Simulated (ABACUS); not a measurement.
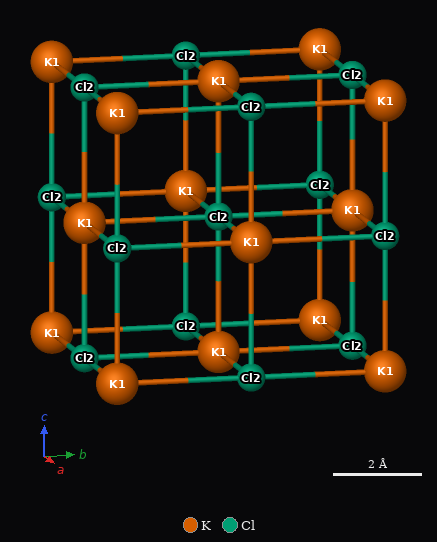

The input geometry (ball-and-stick view of the cell 4 times as large as that of the calculation, set on its symmetry axes, seen slightly off an axis; atoms are numbered from 1 in the order of the input). Near neighbours in the crystal (not all of them lie inside the picture): K has 6 Cl at 3.15 Å; Cl has 6 K at 3.15 Å.

# Band-structure run of KCl

KCl (2 atoms in the cell), computed with Kohn-Sham DFT of a periodic cell, PBEsol, GBRV ultrasoft 1.5 PBEsol, no spin polarisation (ABACUS 3.10.1).

The structure derives from an entry of the Crystallography Open Database. It belongs to a series of runs on one base structure; here: bands on the converged density.

### The input
```
INPUT_PARAMETERS
suffix              KCl
calculation         nscf
basis_type          pw
pseudo_dir          ./
symmetry            -1
dft_functional      pbesol
ecutwfc             40.0
pseudo_rcut         10
nspin               1
nbands              18
ks_solver           dav
smearing_method     fd
smearing_sigma      0.00367493
scf_thr             1e-08
scf_nmax            100
mixing_type         broyden
mixing_beta         0.7
ecutrho             320.0
init_chg            file
pw_diag_thr         1e-07
out_band            1
kpar                4
```

### File STRU
```
ATOMIC_SPECIES
K 39.0983 k_pbesol_v1.4.uspp.F.UPF
Cl 35.4500 cl_pbesol_v1.4.uspp.F.UPF

LATTICE_CONSTANT
1.8897261246

LATTICE_VECTORS
0.0000000000 3.1464700000 3.1464700000
3.1464700000 0.0000000000 3.1464700000
3.1464700000 3.1464700000 0.0000000000

ATOMIC_POSITIONS
Direct

K
0.0
1
0.0000000000 0.0000000000 0.0000000000 1 1 1

Cl
0.0
1
0.5000000000 0.5000000000 0.5000000000 1 1 1
```

### File KPT
```
K_POINTS
12
Line
0.00000000 0.00000000 0.00000000 10 // G
0.50000000 0.00000000 0.50000000 10 // X
0.50000000 0.25000000 0.75000000 10 // W
0.37500000 0.37500000 0.75000000 10 // K
0.00000000 0.00000000 0.00000000 10 // G
0.50000000 0.50000000 0.50000000 10 // L
0.62500000 0.25000000 0.62500000 10 // U
0.50000000 0.25000000 0.75000000 10 // W
0.50000000 0.50000000 0.50000000 10 // L
0.37500000 0.37500000 0.75000000 1 // K
0.62500000 0.25000000 0.62500000 10 // U
0.50000000 0.00000000 0.50000000 1 // X
```

Hardware: 4 threads of AMD EPYC (Zen 5), 16 GiB of memory available, shared host.

Launch command:
```bash
OMP_NUM_THREADS=1 mpirun -np 4 abacus > log
```

### Output
```
ABACUS v3.10.1

               Atomic-orbital Based Ab-initio Computation at UStc

 ------------------------------------------------------------------------------------

 READING GENERAL INFORMATION
                           global_out_dir = OUT.KCl/
                           global_in_card = INPUT
                               pseudo_dir = ./
                              orbital_dir =
                                    DSIZE = 4
                                    GSIZE = 1

 READING UNITCELL INFORMATION
                                    ntype = 2
                  lattice constant (Bohr) = 1.88973
              lattice constant (Angstrom) = 1

 READING ATOM TYPE 1
                               atom label = K
                      L=0, number of zeta = 1
                      L=1, number of zeta = 1
                      L=2, number of zeta = 1
             number of atom for this type = 1

 READING ATOM TYPE 2
                               atom label = Cl
                      L=0, number of zeta = 1
                      L=1, number of zeta = 1
                      L=2, number of zeta = 1
             number of atom for this type = 1

                        TOTAL ATOM NUMBER = 2
DIRECT COORDINATES
    atom                   x                   y                   z     mag                  vx                  vy                  vz
taud_K1            0.0000000000        0.0000000000        0.0000000000  0.0000        0.0000000000        0.0000000000        0.0000000000
taud_Cl1            0.5000000000        0.5000000000        0.5000000000  0.0000        0.0000000000        0.0000000000        0.0000000000

                          Volume (Bohr^3) = 420.434
                             Volume (A^3) = 62.3018

 Lattice vectors: (Cartesian coordinate: in unit of a_0)
                   +0            +3.14647            +3.14647
             +3.14647                  +0            +3.14647
             +3.14647            +3.14647                  +0
 Reciprocal vectors: (Cartesian coordinate: in unit of 2 pi/a_0)
            -0.158908           +0.158908           +0.158908
            +0.158908           -0.158908           +0.158908
            +0.158908           +0.158908           -0.158908
 The esolver type has been set to : ksdft_pw

                PAO radial cut off (Bohr) = 10

 Read in pseudopotential file is k_pbesol_v1.4.uspp.F.UPF
                     pseudopotential type = US
          exchange-correlation functional = PBEsol
                 nonlocal core correction = 1
                        valence electrons = 9
                                     lmax = 2
                           number of zeta = 4
                     number of projectors = 6
                           L of projector = 0
                           L of projector = 0
                           L of projector = 1
                           L of projector = 1
                           L of projector = 2
                           L of projector = 2
 XC functional updated to : pbesol
          exchange-correlation functional = PBESOL
                PAO radial cut off (Bohr) = 10

 Read in pseudopotential file is cl_pbesol_v1.4.uspp.F.UPF
                     pseudopotential type = US
          exchange-correlation functional = PBEsol
                 nonlocal core correction = 1
                        valence electrons = 7
                                     lmax = 2
                           number of zeta = 2
                     number of projectors = 6
                           L of projector = 0
                           L of projector = 0
                           L of projector = 1
                           L of projector = 1
                           L of projector = 2
                           L of projector = 2
 XC functional updated to : pbesol
          exchange-correlation functional = PBESOL
     initial pseudo atomic orbital number = 12

 SETUP THE ELECTRONS NUMBER
             electron number of element K = 9
       total electron number of element K = 9
            electron number of element Cl = 7
      total electron number of element Cl = 7
            AUTOSET number of electrons:  = 16
                           occupied bands = 8
                                   NBANDS = 18
                                   NLOCAL = 18

%%%%%%%%%%%%%%%%%%%%%%%%%%%%%%%%%%%%%%%%%%%%%%%%%%%%%%%%%%%%%%%%%%%%%%%%%%%%%%%%%%%%%%%%%%%%%%%%%%%%%%%%%%
 Warning: the number of valence electrons in pseudopotential > 1 for K: [Ar] 4s1
 Pseudopotentials with additional electrons can yield (more) accurate outcomes, but may be less efficient.
 If you're confident that your chosen pseudopotential is appropriate, you can safely ignore this warning.
%%%%%%%%%%%%%%%%%%%%%%%%%%%%%%%%%%%%%%%%%%%%%%%%%%%%%%%%%%%%%%%%%%%%%%%%%%%%%%%%%%%%%%%%%%%%%%%%%%%%%%%%%%

 SETUP THE PLANE WAVE BASIS
 energy cutoff for charge/potential (unit:Ry) = 160
            fft grid for charge/potential = [ 36, 36, 36 ]
                        fft grid division = [ 1, 1, 1 ]
        big fft grid for charge/potential = [ 48, 48, 48 ]
                                     nbxx = 110592
                                     nrxx = 46656

 SETUP PLANE WAVES FOR CHARGE/POTENTIAL
                    number of plane waves = 14331
                         number of sticks = 769

 PARALLEL PW FOR CHARGE/POTENTIAL
     PROC   COLUMNS(POT)             PW
        1            769          14331
 --------------- sum -------------------
        1            769          14331
                            number of |g| = 193
                                  max |g| = 14.4188
                                  min |g| = 0

 energy cutoff for dense charge/potential (unit:Ry) = 320
      fft grid for dense charge/potential = [ 48, 48, 48 ]
                                     nrxx = 110592

 SETUP PLANE WAVES FOR dense CHARGE/POTENTIAL
                    number of plane waves = 40677
                         number of sticks = 1555

 PARALLEL PW FOR dense CHARGE/POTENTIAL
     PROC   COLUMNS(POT)             PW
        1           1555          40677
 --------------- sum -------------------
        1           1555          40677
                            number of |g| = 384
                                  max |g| = 28.8881
                                  min |g| = 0

----------- Double Check Mixing Parameters Begin ------------
mixing_type: broyden
mixing_beta: 0.7
mixing_gg0: 1
mixing_gg0_min: 0.1
mixing_ndim: 8
----------- Double Check Mixing Parameters End ------------

 SETUP K-POINTS
                                    nspin = 1
                                   nkstot = 102
K-POINTS DIRECT COORDINATES
 KPOINTS    DIRECT_X    DIRECT_Y    DIRECT_Z  WEIGHT
       1  0.00000000  0.00000000  0.00000000  1.0000
       2  0.05000000  0.00000000  0.05000000  1.0000
       3  0.10000000  0.00000000  0.10000000  1.0000
       4  0.15000000  0.00000000  0.15000000  1.0000
       5  0.20000000  0.00000000  0.20000000  1.0000
       6  0.25000000  0.00000000  0.25000000  1.0000
       7  0.30000000  0.00000000  0.30000000  1.0000
       8  0.35000000  0.00000000  0.35000000  1.0000
       9  0.40000000  0.00000000  0.40000000  1.0000
      10  0.45000000  0.00000000  0.45000000  1.0000
      11  0.50000000  0.00000000  0.50000000  1.0000
      12  0.50000000  0.02500000  0.52500000  1.0000
      13  0.50000000  0.05000000  0.55000000  1.0000
      14  0.50000000  0.07500000  0.57500000  1.0000
      15  0.50000000  0.10000000  0.60000000  1.0000
      16  0.50000000  0.12500000  0.62500000  1.0000
      17  0.50000000  0.15000000  0.65000000  1.0000
      18  0.50000000  0.17500000  0.67500000  1.0000
      19  0.50000000  0.20000000  0.70000000  1.0000
      20  0.50000000  0.22500000  0.72500000  1.0000
      21  0.50000000  0.25000000  0.75000000  1.0000
      22  0.48750000  0.26250000  0.75000000  1.0000
      23  0.47500000  0.27500000  0.75000000  1.0000
      24  0.46250000  0.28750000  0.75000000  1.0000
      25  0.45000000  0.30000000  0.75000000  1.0000
      26  0.43750000  0.31250000  0.75000000  1.0000
      27  0.42500000  0.32500000  0.75000000  1.0000
      28  0.41250000  0.33750000  0.75000000  1.0000
      29  0.40000000  0.35000000  0.75000000  1.0000
      30  0.38750000  0.36250000  0.75000000  1.0000
[... 72 further k points ...]

           k-point number in this process = 26
       minimum distributed K point number = 25

[... K-POINTS CARTESIAN COORDINATES: 26 rows ...]

[... K-POINTS DIRECT COORDINATES: 26 rows ...]

 SETUP PLANE WAVES FOR WAVE FUNCTIONS
     energy cutoff for wavefunc (unit:Ry) = 40
              fft grid for wave functions = [ 36, 36, 36 ]
                    number of plane waves = 2397
                         number of sticks = 241

 PARALLEL PW FOR WAVE FUNCTIONS
     PROC   COLUMNS(POT)             PW
        1            241           2397
 --------------- sum -------------------
        1            241           2397

 SETUP NONLOCAL PSEUDOPOTENTIALS IN PLANE WAVE BASIS
 K non-local projectors:
 projector 1 L=0
 projector 2 L=0
 projector 3 L=1
 projector 4 L=1
 projector 5 L=2
 projector 6 L=2
 Cl non-local projectors:
 projector 1 L=0
 projector 2 L=0
 projector 3 L=1
 projector 4 L=1
 projector 5 L=2
 projector 6 L=2
      TOTAL NUMBER OF NONLOCAL PROJECTORS = 36

 Init Non-Local PseudoPotential table :
 Init Non-Local-Pseudopotential done.

                                     npwx = 1820

 Make real space PAO into reciprocal space.
       max mesh points in Pseudopotential = 731
     dq(describe PAO in reciprocal space) = 0.01
                                    max q = 763

 number of pseudo atomic orbitals for K is 4
WARNING: norm of atomic wavefunction # 3 of atomic type K is 0.996327, renormalized
WARNING: norm of atomic wavefunction # 4 of atomic type K is 0.968439, renormalized

 number of pseudo atomic orbitals for Cl is 2

 -------------------------------------------
 NONSELF-CONSISTENT
 -------------------------------------------
                                 init_chg = file
 try to read charge from file
 Read in the charge density: OUT.KCl//KCl-CHARGE-DENSITY.restart

 PW ALGORITHM --------------- ION=   1  ELEC=   1--------------------------------
 k(1/102) Iter steps (avg)=21 threshold=1e-07
 k(2/102) Iter steps (avg)=25 threshold=1e-07
 k(3/102) Iter steps (avg)=17 threshold=1e-07
 k(4/102) Iter steps (avg)=19 threshold=1e-07
 k(5/102) Iter steps (avg)=18 threshold=1e-07
 k(6/102) Iter steps (avg)=18 threshold=1e-07
 k(7/102) Iter steps (avg)=21 threshold=1e-07
 k(8/102) Iter steps (avg)=20 threshold=1e-07
 k(9/102) Iter steps (avg)=31 threshold=1e-07
 k(10/102) Iter steps (avg)=18 threshold=1e-07
 k(11/102) Iter steps (avg)=19 threshold=1e-07
 k(12/102) Iter steps (avg)=22 threshold=1e-07
 k(13/102) Iter steps (avg)=57 threshold=1e-07
 k(14/102) Iter steps (avg)=34 threshold=1e-07
 k(15/102) Iter steps (avg)=34 threshold=1e-07
 k(16/102) Iter steps (avg)=20 threshold=1e-07
 k(17/102) Iter steps (avg)=39 threshold=1e-07
 k(18/102) Iter steps (avg)=34 threshold=1e-07
 k(19/102) Iter steps (avg)=25 threshold=1e-07
 k(20/102) Iter steps (avg)=23 threshold=1e-07
 k(21/102) Iter steps (avg)=27 threshold=1e-07
 k(22/102) Iter steps (avg)=28 threshold=1e-07
 k(23/102) Iter steps (avg)=31 threshold=1e-07
 k(24/102) Iter steps (avg)=26 threshold=1e-07
 k(25/102) Iter steps (avg)=27 threshold=1e-07
 k(26/102) Iter steps (avg)=29 threshold=1e-07
[... levels at 26 k points of this process ...]

 Density error is 0.00000000000
                          Error Threshold = 1.00000000000e-07
----------------------------------------------------------
     Energy           Rydberg                 eV
----------------------------------------------------------
 E_KohnSham     -90.4058849514       -1230.0351680719
 E_KS(sigma->0) -90.4058849514       -1230.0351680719
 E_Harris       -90.4058849514       -1230.0351680719
 E_band         -9.6341310370        -131.0790773820
 E_one_elec     -30.2804292665       -411.9863759109
 E_Hartree      19.9006478990        270.7622053186
 E_xc           -18.3592235388       -249.7900509833
 E_Ewald        -61.6668800451       -839.0209464964
 E_entropy(-TS) 0.0000000000         0.0000000000
 E_descf        0.0000000000         0.0000000000
 E_exx          0.0000000000         0.0000000000
 E_Fermi        0.2533267028         3.4466866142
----------------------------------------------------------

 charge density convergence is achieved
 final etot is -1230.0351681 eV
 EFERMI = 3.4466866142 eV

 STATE ENERGY(eV) AND OCCUPATIONS    NSPIN == 1
 1/26 kpoint (Cartesian) = 0.0000 0.0000 0.0000 (1807 pws)
       1       -26.2195      0.0196078
       2       -11.2577      0.0196078
       3       -9.73900      0.0196078
       4       -9.73900      0.0196078
       5       -9.73900      0.0196078
       6       0.832101      0.0196078
       7       0.832101      0.0196078
       8       0.832101      0.0196078
       9        5.85781    2.23691e-23
      10        9.11877    1.06014e-51
      11        9.11877    1.06014e-51
      12        9.11877    1.06014e-51
      13        9.98883    2.93807e-59
      14        9.98883    2.93806e-59
      15        13.5706        0.00000
      16        16.8570        0.00000
      17        16.8570        0.00000
      18        16.8570        0.00000

 2/26 kpoint (Cartesian) = 0.0000 0.015891 0.0000 (1820 pws)
       1       -26.2191      0.0196078
       2       -11.2643      0.0196078
       3       -9.74067      0.0196078
       4       -9.74067      0.0196078
       5       -9.72897      0.0196078
       6       0.778991      0.0196078
       7       0.824592      0.0196078
       8       0.824592      0.0196078
       9        5.94242    4.11861e-24
      10        9.03879    5.24885e-51
      11        9.18456    2.84394e-52
      12        9.18456    2.84394e-52
      13        10.0088    1.97121e-59
      14        10.0601    7.06506e-60
      15        13.7072        0.00000
      16        16.6489        0.00000
      17        16.6489        0.00000
      18        16.8768        0.00000

 3/26 kpoint (Cartesian) = 0.0000 0.031782 0.0000 (1820 pws)
       1       -26.2181      0.0196078
       2       -11.2805      0.0196078
       3       -9.74467      0.0196078
       4       -9.74467      0.0196078
       5       -9.70309      0.0196078
       6       0.640959      0.0196078
       7       0.803471      0.0196078
       8       0.803471      0.0196078
       9        6.17540    3.90061e-26
      10        8.82804    3.55318e-49
      11        9.37892    5.82974e-54
      12        9.37892    5.82974e-54
      13        10.0677    6.07245e-60
      14        10.2651    1.17005e-61
      15        14.0822        0.00000
      16        16.1917        0.00000
      17        16.1917        0.00000
      18        16.7735        0.00000

 4/26 kpoint (Cartesian) = 0.0000 0.047672 0.0000 (1800 pws)
       1       -26.2165      0.0196078
       2       -11.2980      0.0196078
       3       -9.75060      0.0196078
       4       -9.75060      0.0196078
       5       -9.67398      0.0196078
       6       0.466197      0.0196078
       7       0.772403      0.0196078
       8       0.772403      0.0196078
       9        6.51067    4.77527e-29
      10        8.54606    9.99591e-47
      11        9.69285    1.09381e-56
      12        9.69285    1.09381e-56
      13        10.1623    9.15335e-61
      14        10.5743    2.41503e-64
      15        14.6157        0.00000
      16        15.6704        0.00000
      17        15.6704        0.00000
      18        15.6873        0.00000

 5/26 kpoint (Cartesian) = 0.0000 0.063563 0.0000 (1808 pws)
       1       -26.2145      0.0196078
       2       -11.3077      0.0196078
       3       -9.75882      0.0196078
       4       -9.75882      0.0196078
       5       -9.65768      0.0196078
       6       0.302754      0.0196078
       7       0.736214      0.0196078
       8       0.736214      0.0196078
       9        6.90475    1.80342e-32
      10        8.24489    4.12806e-44
      11        10.1113    2.53529e-60
      12        10.1113    2.53529e-60
      13        10.2866    7.61418e-62
      14        10.9270    2.08366e-67
      15        14.6521        0.00000
      16        15.1652        0.00000
      17        15.1652        0.00000
      18        15.2064        0.00000

 6/26 kpoint (Cartesian) = 0.0000 0.079454 0.0000 (1812 pws)
       1       -26.2123      0.0196078
       2       -11.3030      0.0196078
       3       -9.76777      0.0196078
       4       -9.76777      0.0196078
       5       -9.66467      0.0196078
       6       0.182844      0.0196078
       7       0.699684      0.0196078
       8       0.699684      0.0196078
       9        7.32929    3.70318e-36
      10        7.95863    1.26528e-41
      11        10.4323    4.13318e-63
      12        10.6131    1.11185e-64
      13        10.6131    1.11185e-64
      14        11.2278    5.08891e-70
      15        13.7125        0.00000
      16        14.7189        0.00000
      17        14.7189        0.00000
      18        15.7309        0.00000

[... levels at 20 further k points ...]

 --------------------------------------------
 !FINAL_ETOT_IS -1230.035168071936 eV
 --------------------------------------------

 Output bands in file: OUT.KCl/BANDS_1.dat
```

### Standard output
```
ABACUS v3.10.1

               Atomic-orbital Based Ab-initio Computation at UStc

 dft_functional readin is: pbesol
 dft_functional in pseudopot file is: PBEsol
 Please make sure this is what you need
 dft_functional readin is: pbesol
 dft_functional in pseudopot file is: PBEsol
 Please make sure this is what you need

%%%%%%%%%%%%%%%%%%%%%%%%%%%%%%%%%%%%%%%%%%%%%%%%%%%%%%%%%%%%%%%%%%%%%%%%%%%%%%%%%%%%%%%%%%%%%%%%%%%%%%%%%
 Warning: the number of valence electrons in pseudopotential > 1 for K: [Ar] 4s1
 Pseudopotentials with additional electrons can yield (more) accurate outcomes, but may be less efficient.
 If you're confident that your chosen pseudopotential is appropriate, you can safely ignore this warning.
%%%%%%%%%%%%%%%%%%%%%%%%%%%%%%%%%%%%%%%%%%%%%%%%%%%%%%%%%%%%%%%%%%%%%%%%%%%%%%%%%%%%%%%%%%%%%%%%%%%%%%%%%

 UNIFORM GRID DIM        : 36 * 36 * 36
 UNIFORM GRID DIM(BIG)   : 48 * 48 * 48
 UNIFORM GRID DIM(DENSE) : 48 * 48 * 48
 ---------------------------------------------------------
 ---------------------------------------------------------
 SPIN    KPOINTS         PROCESSORS  THREADS
 1       102             4           4
 ---------------------------------------------------------
 Use plane wave basis
 ---------------------------------------------------------
 ELEMENT NATOM       XC
 K       1
 Cl      1
 ---------------------------------------------------------
 Initial plane wave basis and FFT box
 ---------------------------------------------------------
 -------------------------------------------
 NONSELF-CONSISTENT :
 -------------------------------------------
 START CHARGE      : file
 ITER       ETOT/eV          EDIFF/eV         DRHO     TIME/s
 DA1     -1.23003517e+03   0.00000000e+00   0.0000e+00   3.99
```

### Results in brief

```tsv
quantity	value
outcome	converged
space group (tolerance 0.01 Å)	Fm-3m (225)
electrons treated	16
Fermi energy of the self-consistent step	3.433 eV
gap on the band path	5.03 eV
wall time	5.9 s (CPU time 23 s)
peak memory	0.84 GiB
```
